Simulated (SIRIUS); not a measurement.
Input

```
{
  "control": {
    "processing_unit": "cpu",
    "std_evp_solver_name": "lapack",
    "gen_evp_solver_name": "lapack",
    "verbosity": 2,
    "print_forces": true,
    "ortho_rf": true,
    "use_second_variation": true,
    "rmt_max": 3.0,
    "num_bands_to_print": 16,
    "save_wf": true
  },
  "parameters": {
    "electronic_structure_method": "full_potential_lapwlo",
    "xc_functionals": ["XC_GGA_X_PBE_SOL", "XC_GGA_C_PBE_SOL"],
    "core_relativity": "dirac",
    "valence_relativity": "iora",
    "num_fv_states": 16,
    "smearing": "fermi_dirac",
    "smearing_width": 0.0018374661,
    "pw_cutoff": 20,
    "gk_cutoff": 3.31,
    "lmax_apw": 10,
    "lmax_rho": 8,
    "lmax_pot": 8,
    "num_mag_dims": 0,
    "auto_rmt": 0,
    "ngridk": [8, 8, 8],
    "shiftk": [0, 0, 0],
    "num_dft_iter": 80,
    "energy_tol": 1e-07,
    "density_tol": 1e-05,
    "use_symmetry": true
  },
  "settings": {"tol_ne": 1e-10},
  "iterative_solver": {"type": "exact"},
  "mixer": {"type": "anderson", "beta": 0.5, "max_history": 8},
  "unit_cell": {
    "lattice_vectors": [[0.0, 5.7492082753, 5.7492082753], [5.7492082753, 0.0, 5.7492082753], [5.7492082753, 5.7492082753, 0.0]],
    "atom_types": ["Sr"],
    "atom_files": {"Sr": "Sr.json"},
    "atoms": {"Sr": [[0.0, 0.0, 0.0]]}
  }
}
```

Launched as:

```sh
OMP_NUM_THREADS=1 sirius.scf --input=sirius_start.json --output=start.json
OMP_NUM_THREADS=1 sirius.scf --input=sirius.json --output=output.json --task=1
```

Below, planes, directions and counts refer to the conventional cell (a = 6.08 Å, b = 6.08 Å, c = 6.08 Å, α = 90.00°, β = 90.00°, γ = 90.00°).

Space group Fm-3m.

These are results of SIRIUS, Kohn-Sham DFT of a periodic cell, PBEsol, all-electron FP-LAPW, not measurements.

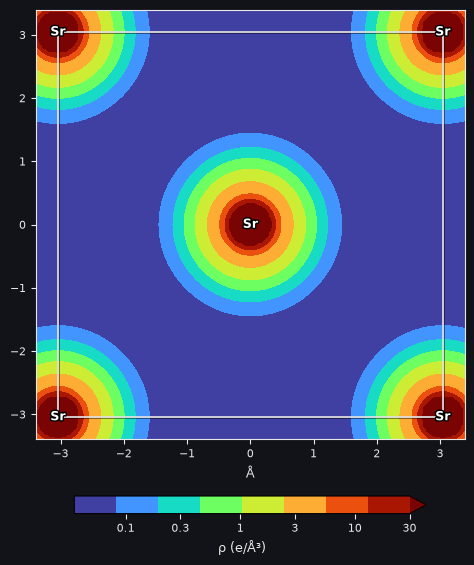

Sr. Total electron density on the (100) plane of the conventional cell.

The calculation treats all electrons.

What do the fields say about this system?

- The plane passes through Sr nuclei.
- Sr–Sr (4.30 Å): ρ is about 0.04 e/Å³ halfway.
- Between the atoms the lowest density in this plane is 0.04 e/Å³.

A run of the PBEsol single point behind this took 25 s of wall time on one thread of Arm Neoverse V2. The host was shared with other jobs.
